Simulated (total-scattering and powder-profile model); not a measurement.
# Al₂FeS₄: how vibrations blur the distances

Al₂FeS₄ (space group R3̄m, No. 166); a = 3.559 Å and c = 35.822 Å (computed by DFT). G(r) was computed for X-rays from the same positions with three strengths of thermal motion, and cut at Q = 18 Å⁻¹, which leaves small ripples.

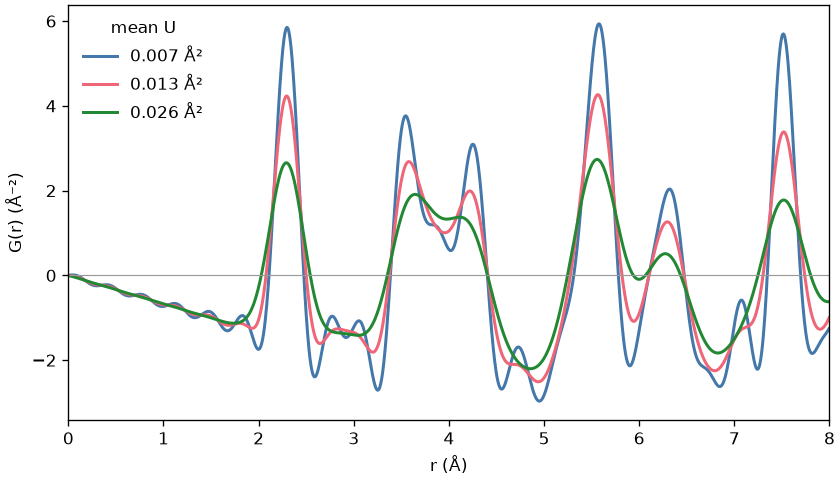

The highest peak shown, at 5.58 Å, sinks from 5.9 to 2.7 Å⁻² as the mean square displacement of the atoms (along one direction) goes from 0.007 to 0.026 Å². A pair's distance spreads by the displacements of both atoms, so its peak has the variance Uᵢ + Uⱼ; the number of pairs, and with it the area, stays. The model lets near neighbours move partly together, which keeps the first peaks sharper than the far ones. The structure is taken as given: this run doesn't tell whether it is the form that the compound takes at room conditions.
